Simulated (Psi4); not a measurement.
**HBr (hydrogen bromide): revPBE/cc-pVTZ**

Aim: the vertical ionisation energy of HBr (hydrogen bromide) at revPBE/cc-pVTZ, from 2 runs. Input form: a Python script.

Program for the calculation: Psi4 1.11.

3 further runs of the same task are left out: 2 that didn't finish, 1 set aside as unsound or not needed.

**Experimental background.**

From NIST CCCBDB, for the gas: dipole moment 0.83 D.

The results are compared with them further down.

**1. The structure to begin with**

HBr has 2 atoms, charge 0, and is taken as a singlet. SMILES: `Br`. The coordinates come from a PBE0-D4/def2-TZVP relaxation.

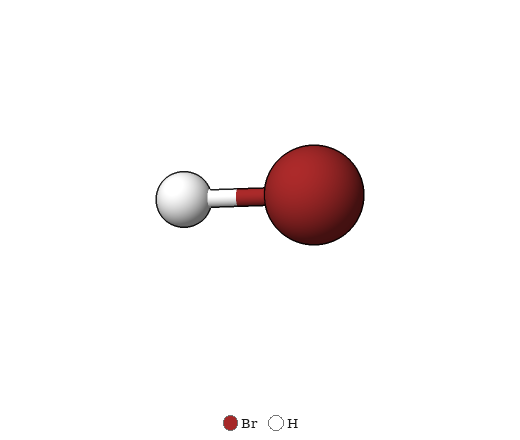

Viewed from a chosen angle; bromine red, hydrogen white.

**2. Energy and forces at revPBE/cc-pVTZ**

calc.py

```python
import psi4

psi4.set_memory('2200 MB')
psi4.set_num_threads(1)
psi4.core.set_output_file('psi4.out', False)

geom = psi4.geometry("""
0 1
Br    -0.603220     0.217960    -0.305050
H      0.603220    -0.217960     0.305050
units angstrom
symmetry c1
""")

options = {'reference': 'rks', 'puream': True, 'e_convergence': 1e-09, 'd_convergence': 1e-08, 'scf_type': 'pk', 'dft_radial_points': 99, 'dft_spherical_points': 590}
psi4.set_options(options)

result, w = psi4.gradient("revpbe/cc-pVTZ", return_wfn=True)
psi4.oeprop(w, "LOWDIN_CHARGES", "WIBERG_LOWDIN_INDICES", "DIPOLE")
print('gradient / Eh bohr^-1')
print(result.np.round(6))
print(f'energy = {w.energy():.10f} Eh')
```

Command:

```sh
$ python calc.py
```

psi4.out:

```text
[...]
  Running in c1 symmetry.
[...]
  Nuclear repulsion =   13.038750007487819
[...]
  Multiplicity = 1
[...]
  Nalpha       = 18
  Nbeta        = 18
[...]
    Number of basis functions: 57
[...]
   @RKS iter   1: -2574.28707931641611   -1.11488e+00   2.16727e-02 DIIS/ADIIS
[...]
   @RKS iter   9: -2574.58451216135518   -9.54969e-12   4.69625e-09 DIIS
[...]
    Orbital Energies [Eh]
    ---------------------
    Doubly Occupied:
       1A   -481.055751     2A    -61.836733     3A    -55.742296
       4A    -55.738413     5A    -55.738413     6A     -8.428523
       7A     -6.302724     8A     -6.290399     9A     -6.290399
      10A     -2.503514    11A     -2.499991    12A     -2.499991
      13A     -2.490904    14A     -2.490904    15A     -0.728196
      16A     -0.406070    17A     -0.271202    18A     -0.271202
[...]
  @RKS Final Energy: -2574.58451216135518
   => Energetics <=
    Nuclear Repulsion Energy =             13.0387500074878186
    One-Electron Energy =               -3608.0630755077227150
    Two-Electron Energy =                1111.8628393963369945
    DFT Exchange-Correlation Energy =     -91.4230260574572782
    Empirical Dispersion Energy =           0.0000000000000000
    VV10 Nonlocal Energy =                  0.0000000000000000
    Total Energy =                      -2574.5845121613551783
[...]
  -Total Gradient:
     Atom            X                  Y                   Z
    ------   -----------------  -----------------  -----------------
       1       -0.000000000000     0.000000000001     0.006418177667
       2        0.000000000000     0.000000000000    -0.006418684049
[...]
 Multipole Moments:
 ------------------------------------------------------------------------------------
     Multipole            Electronic (a.u.)      Nuclear  (a.u.)        Total (a.u.)
 ------------------------------------------------------------------------------------
 L = 1.  Multiply by 2.5417464519 to convert [e a0] to [Debye]
 Dipole X            :         -0.0000000            0.0000000           -0.0000000
 Dipole Y            :         -0.0000000           -0.0000000           -0.0000000
 Dipole Z            :         -1.1135164            1.4657917            0.3522753
 Magnitude           :                                                    0.3522753
[...]
```

On the terminal:

```text
gradient / Eh bohr^-1
[[-0.        0.        0.006418]
 [ 0.        0.       -0.006419]]
energy = -2574.5845121614 Eh
```

Wall time 61 s (1 thread of Intel Xeon at 2.70GHz, shared host); peak memory 1.2 GiB.

**3. The doublet cation at the same level**

brh.py

```python
import psi4

psi4.set_memory('2200 MB')
psi4.set_num_threads(1)
psi4.core.set_output_file('run.log', False)

mol = psi4.geometry("""
1 2
Br    -0.603220     0.217960    -0.305050
H      0.603220    -0.217960     0.305050
symmetry c1
no_reorient
no_com
""")

psi4.set_options({
    'reference': 'uks',
    'puream': True,
    'e_convergence': 1e-09,
    'd_convergence': 1e-08,
    'scf_type': 'pk',
    'dft_radial_points': 99,
    'dft_spherical_points': 590,
    'maxiter': 100,
})

e, wfn = psi4.gradient("revpbe/cc-pVTZ", molecule=mol, return_wfn=True)
psi4.oeprop(wfn, "LOWDIN_CHARGES", "DIPOLE", "WIBERG_LOWDIN_INDICES")
print('gradient / Eh bohr^-1')
print(e.np.round(6))
print(f'energy = {wfn.energy():.10f} Eh')
```

Command:

```sh
$ python brh.py
```

run.log:

```text
[...]
  Running in c1 symmetry.
[...]
  Nuclear repulsion =   13.038750007487819
[...]
  Multiplicity = 2
[...]
  Nalpha       = 18
  Nbeta        = 17
[...]
    Number of basis functions: 57
[...]
   @UKS iter   1: -2573.98103351980944   -8.08834e-01   1.88341e-02 DIIS/ADIIS
[...]
   @UKS iter  10: -2574.15681934427539   -2.72848e-12   2.89037e-09 DIIS
[...]
   @S^2 Observed:                7.529659582E-01
[...]
    Orbital Energies [Eh]
    ---------------------
    Alpha Occupied:
       1A   -481.453730     2A    -62.231405     3A    -56.139403
       4A    -56.135281     5A    -56.131077     6A     -8.822415
       7A     -6.699739     8A     -6.689585     9A     -6.676341
      10A     -2.901492    11A     -2.900338    12A     -2.890472
      13A     -2.882699    14A     -2.881218    15A     -1.102987
      16A     -0.741873    17A     -0.661298    18A     -0.610291
    Alpha Virtual:
      19A     -0.330665    20A     -0.114058    21A     -0.063336
      22A     -0.034385    23A     -0.034233    24A     -0.032798
      25A     -0.013035    26A     -0.012921    27A     -0.010163
[...]
  @UKS Final Energy: -2574.15681934427539
   => Energetics <=
    Nuclear Repulsion Energy =             13.0387500074878186
    One-Electron Energy =               -3594.2469956833383549
    Two-Electron Energy =                1098.1764085805864397
    DFT Exchange-Correlation Energy =     -91.1249822490119215
    Empirical Dispersion Energy =           0.0000000000000000
    VV10 Nonlocal Energy =                  0.0000000000000000
    Total Energy =                      -2574.1568193442753909
[...]
  -Total Gradient:
     Atom            X                  Y                   Z
    ------   -----------------  -----------------  -----------------
       1        0.018589234878    -0.006716802473     0.009400626744
       2       -0.018589687795     0.006716966201    -0.009400855843
[...]
 Multipole Moments:
 ------------------------------------------------------------------------------------
     Multipole            Electronic (a.u.)      Nuclear  (a.u.)        Total (a.u.)
 ------------------------------------------------------------------------------------
 L = 1.  Multiply by 2.5417464519 to convert [e a0] to [Debye]
 Dipole X            :         38.1322592          -38.7573002           -0.6250410
 Dipole Y            :        -13.7782355           14.0040800            0.2258445
 Dipole Z            :         19.2835875          -19.5996725           -0.3160849
 Magnitude           :                                                    0.7359291
[...]
```

The script printed:

```text
gradient / Eh bohr^-1
[[ 0.018589 -0.006717  0.009401]
 [-0.01859   0.006717 -0.009401]]
energy = -2574.1568193443 Eh
```

Wall time 63 s (1 thread of Intel Xeon at 2.70GHz, shared host); peak memory 1.2 GiB.

**4. Summary of results**

At revPBE/cc-pVTZ:

| quantity | value |
| --- | --- |
| singlet HBr: total energy | -2574.58451 Eh |
| singlet HBr: dipole moment | 0.90 D |
| singlet HBr: HOMO energy | -7.38 eV |
| singlet HBr: LUMO energy | -1.12 eV |
| singlet HBr: HOMO–LUMO gap | 6.26 eV |
| singlet HBr: largest force on an atom | 0.330 eV/Å |
| doublet cation: total energy | -2574.15682 Eh |
| doublet cation: HOMO energy (highest over α and β) | -16.21 eV |
| doublet cation: LUMO energy (lowest over α and β) | -15.85 eV |
| doublet cation: ⟨S²⟩ | 0.753 |
| doublet cation: largest force on an atom | 1.126 eV/Å |
| vertical ionisation energy (to the doublet cation) | 11.638 eV |

**Reading.** The vertical ionisation energy comes to 11.64 eV (268 kcal/mol). The largest force (singlet HBr) is 0.33 eV/Å: the shape isn't a stationary point for this species at this level. The negative HOMO energy of the first species, 7.38 eV, lies 4.26 eV below that difference. At revPBE/cc-pVTZ: The measured dipole moment is 0.83 D (NIST CCCBDB); the computed value is 0.07 D (8 %) too high.
